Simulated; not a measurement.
# A series of single points on CoSi$_{2}$

System: CoSi$_{2}$ (3 atoms in the cell).
Method: Kohn-Sham DFT of a periodic cell, PBE, all-electron LAPW, scalar-relativistic, spin-polarised.

The 7 runs differ only in the geometry, by an even scaling of the cell at fixed fractional positions. The structure derives from an entry of the Crystallography Open Database.

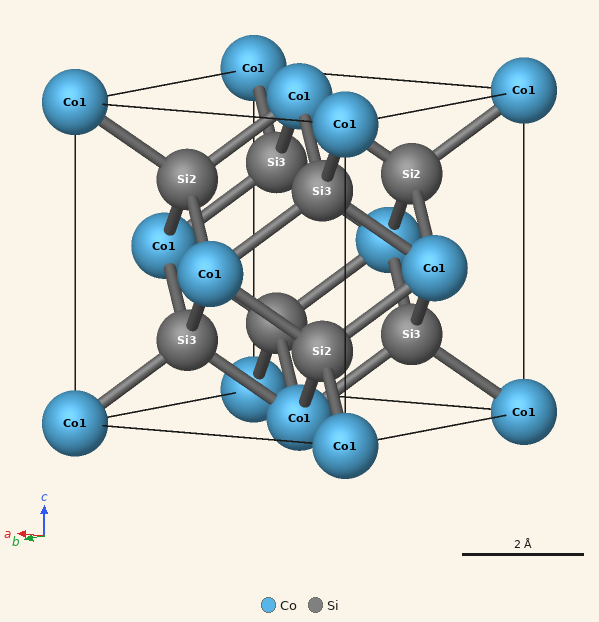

Figure 1. The structure of run 4 (ball-and-stick view of the cell 4 times as large as that of the calculation, set on its symmetry axes, seen at an oblique angle; atoms are numbered from 1 in the order of the input).

### Input of run 4
```yaml
crystal:
  lattice:
    - [0.0, 2.678, 2.678]
    - [2.678, 0.0, 2.678]
    - [2.678, 2.678, 0.0]
  atoms:
    - { symbol: Co, position: [0.0, 0.0, 0.0], spin: 2.0 }
    - { symbol: Si, position: [0.75, 0.75, 0.75] }
    - { symbol: Si, position: [0.25, 0.25, 0.25] }
kpoints:
  mp_grid: { grid: [9, 9, 9] }
scf:
  occupations: { method: fermi_dirac, width: 0.05 }
hamiltonian:
  xc: pbe
  pseudopotentials: { kind: all_electron, lapw: { basis_error: 0.001 } }
magnetization:
  spin_polarized: true
output:
  forces: true
  stress: true
  eigenvalues: true
```

Command:
```bash
dft run input.yaml --threads 4 --pin off --max-ram 12288MiB --backend cpu --events-out ev --progress --plain --runs-dir out
```

Run 5 differs from it as follows:
```diff
-    - [0.0, 2.678, 2.678]
-    - [2.678, 0.0, 2.678]
-    - [2.678, 2.678, 0.0]
+    - [0.0, 2.6957356162, 2.6957356162]
+    - [2.6957356162, 0.0, 2.6957356162]
+    - [2.6957356162, 2.6957356162, 0.0]
```

### Results, with one run withheld

| run | volume per atom (Å³) | free energy per atom, from the lowest run given (meV) | pressure (GPa) |
| --- | --- | --- | --- |
| 1 | 12.036 | 31.57 | 13.37 |
| 2 | 12.292 | 14.09 | 8.61 |
| 3 | 12.548 | 3.82 | 4.34 |
| 4 | 12.804 | 0.00 | 0.52 |
| 5 | 13.060 | ? | ? |
| 6 | 13.316 | 9.10 | −5.96 |
| 7 | 13.572 | 20.86 | −8.68 |

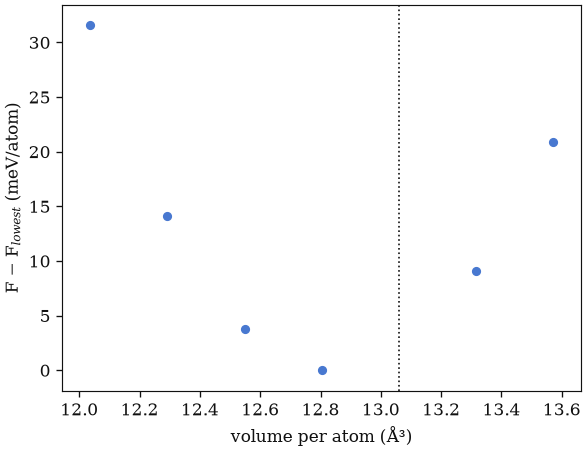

Figure 2. Free energy per atom of the runs given; the dotted line marks run 5.

What should run 5 give?

A cubic polynomial in V^(−2/3) (the Birch–Murnaghan form), fitted to the 6 runs given, misses them by under 0.01 meV per atom. With x = V^(−2/3) − 0.18330 Å⁻², it reads F = 0.3683 + 906.15 x + 4.854e+05 x² + 7.2531e+05 x³ (meV per atom). At run 5 it gives 1.96 meV per atom, and the run itself gives 1.97. The slope of the fit gives a pressure −dF/dV of −2.91 GPa there, and the run prints −2.90 GPa. The fit has its minimum at 12.841 Å³ per atom, where V d²F/dV² gives 178 GPa: the bulk modulus at this level, since symmetry fixes the shape and the positions.

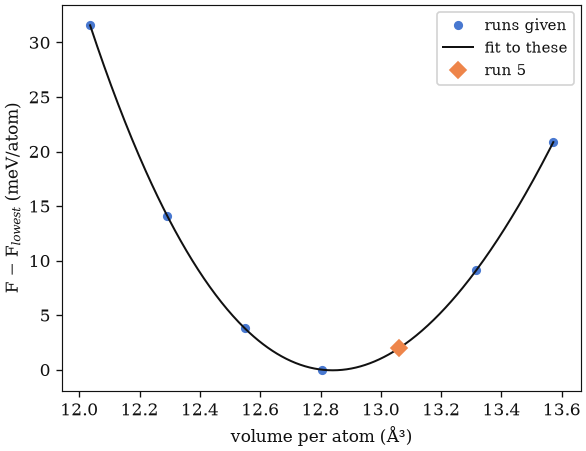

Figure 3. The fit and the withheld run.

### Output, shortened to warnings, some set-up lines, iterations and results (run 5)
```
WARN: the starting moments were not kept: the SCF closed with an absolute magnetisation of 2.3e-7 μB, where they sum to 2 μB in size (1 site). That is at most 0.1 of that sum. Measured as dr2_m measures the in/out step, that magnetisation stands 6.0e-15 eV from none, at or under the dr2_threshold of 1.0e-7 eV: it is no larger than a step whose dr2_m would equal this threshold. The system may hold …
Basis set: ecut = 294.2453905779681 eV, 459 PW (Γ), exchange–correlation at level 2
Symmetry: 48 space group operations
k-points: 35 of 729
Initial density: superposition of atomic densities (chi_scale 0.1, normalization cell)
[...]
SCF iter   1: F=—  HF=-53704.347991 eV  |F-HF|=—  |Δ(HF+E_count)|=         —  Δρ=6.73e-2 (↑3.11e-2 ↓6.73e-2)  dr2=2.21e0  dr2_m=6.94e-1  M=0.211 μB ∫|m|=0.342 μB  β_m=0.30  …
SCF iter   2: F=—  HF=-53704.059203 eV  |F-HF|=—  |Δ(HF+E_count)|=   2.89e-1  Δρ=4.73e-2 (↑2.56e-2 ↓4.73e-2)  dr2=1.02e0  dr2_m=3.79e-1  M=0.150 μB ∫|m|=0.278 μB  β_m=0.63  …
SCF iter   3: F=—  HF=-53704.996721 eV  |F-HF|=—  |Δ(HF+E_count)|=   9.38e-1  Δρ=3.30e-2 (↑2.23e-2 ↓3.30e-2)  dr2=2.02e0  dr2_m=1.28e-2  M=0.014 μB ∫|m|=0.075 μB  β_m=0.46  …
SCF iter   4: F=—  HF=-53703.491679 eV  |F-HF|=—  |Δ(HF+E_count)|=    1.51e0  Δρ=4.93e-3 (↑4.93e-3 ↓4.49e-3)  dr2=5.27e-2  dr2_m=2.29e-4  M=-0.002 μB ∫|m|=0.036 μB  β_m=0.73  …
SCF iter   5: F=—  HF=-53703.508645 eV  |F-HF|=—  |Δ(HF+E_count)|=         —  Δρ=2.76e-3 (↑2.76e-3 ↓2.65e-3)  dr2=2.12e-2  dr2_m=1.98e-5  M=-0.000 μB ∫|m|=0.013 μB  β_m=0.87  …
SCF iter   6: F=—  HF=-53703.509604 eV  |F-HF|=—  |Δ(HF+E_count)|=   9.59e-4  Δρ=1.23e-3 (↑1.23e-3 ↓1.16e-3)  dr2=4.65e-3  dr2_m=1.12e-6  M=-0.000 μB ∫|m|=0.002 μB  β_m=0.93  …
SCF iter   7: F=—  HF=-53703.509423 eV  |F-HF|=—  |Δ(HF+E_count)|=   1.81e-4  Δρ=3.40e-4 (↑3.40e-4 ↓3.00e-4)  dr2=2.94e-4  dr2_m=6.65e-7  M=-0.000 μB ∫|m|=0.002 μB  β_m=0.96  …
SCF iter   8: F=—  HF=-53703.509508 eV  |F-HF|=—  |Δ(HF+E_count)|=   8.45e-5  Δρ=1.00e-4 (↑9.11e-5 ↓1.00e-4)  dr2=2.16e-5  dr2_m=2.24e-8  M=0.000 μB ∫|m|=0.000 μB  β_m=0.94  …
SCF iter   9: F=—  HF=-53703.509518 eV  |F-HF|=—  |Δ(HF+E_count)|=   9.79e-6  Δρ=3.69e-5 (↑3.69e-5 ↓3.06e-5)  dr2=2.87e-6  dr2_m=5.28e-9  M=0.000 μB ∫|m|=0.000 μB  β_m=0.97  …
SCF iter  10: F=—  HF=-53703.509517 eV  |F-HF|=—  |Δ(HF+E_count)|=   1.60e-7  Δρ=5.32e-6 (↑5.32e-6 ↓3.64e-6)  dr2=3.49e-8  dr2_m=8.20e-10  M=-0.000 μB ∫|m|=0.000 μB  β_m=0.98 …
SCF iter  11: F=—  HF=-53703.509517 eV  |F-HF|=—  |Δ(HF+E_count)|=   5.50e-9  Δρ=1.04e-6 (↑1.04e-6 ↓9.99e-7)  dr2=9.69e-10  dr2_m=3.32e-11  M=-0.000 μB ∫|m|=0.000 μB  …
SCF iter  12: F=—  HF=-53703.509517 eV  |F-HF|=—  |Δ(HF+E_count)|=  8.73e-10  Δρ=2.35e-7 (↑2.35e-7 ↓2.30e-7)  dr2=5.23e-11  dr2_m=8.90e-13  M=-0.000 μB ∫|m|=0.000 μB  …
SCF iter  13: F=-53703.509517 eV  HF=-53703.509517 eV  |F-HF|=8.73e-11  |Δ(HF+E_count)|=  8.73e-11  Δρ=9.94e-8 (↑9.12e-8 ↓9.94e-8)  dr2=1.96e-11  dr2_m=1.65e-14  M=-0.000 μB …
SCF 1 converged in 13 iterations: F = -53703.509517 eV  dr2 = 1.96e-11
WARN: the starting moments were not kept: the SCF closed with an absolute magnetisation of 2.3e-7 μB, where they sum to 2 μB in size (1 site). That is at most 0.1 of that sum. Measured as dr2_m measures the in/out step, that magnetisation stands 6.0e-15 eV from none, at or under the dr2_threshold …
SCF converged after 13 iterations
Magnetization: -0.0000 μB (20.5000 up, 20.5000 down)
Absolute magnetization: 0.0000 μB (∫|ρ↑−ρ↓|)
Spin contamination: 0.0000 ħ² per cell (⟨S²⟩ above its minimum at these occupations)
Per-site moments (μB) at R_I (Å): [(-1.370839992631545e-7, 1.2694855956913056), (1.801033100434779e-9, 1.0650898950365055), (1.801033100434779e-9, 1.0650898950365055)]
Free energy (F): -53703.509517 eV
Harris-Foulkes:  -53703.509517 eV  (|F-HF|=8.73e-11)
Internal energy: -53703.499388 eV  (E = F + TS)
E sigma→0 (E₀):  -53703.504453 eV
Entropy (-TS):   -0.010130 eV (-3.377 meV/atom)
Fermi energy:    13.913355 eV
--- Per-component energies (eV) ---
  E_band       = -1654.787733
  E_kinetic    = 54308.863418
  E_xc         = -2763.990298
  E_electrostatic = -105248.372507  (all electrons and nuclei)
  E_smearing   = -0.010130  (= −TS)
  E_closure    = 0.000000  (closes the sum)
  E_atoms      = -53683.003029  (free atoms, spherical and without spin; not in F)
[...]
```

Warnings of the run: some starting moments were not kept.

Timing: 7 timed runs behind this (PBE single point; inputs of 3 atoms) took 5 to 5.7 s of wall time each (median 5.2 s), on 4 threads of Intel Xeon 6975P-C (Granite Rapids). The hosts were shared, so the times are rough. The program was a development build.
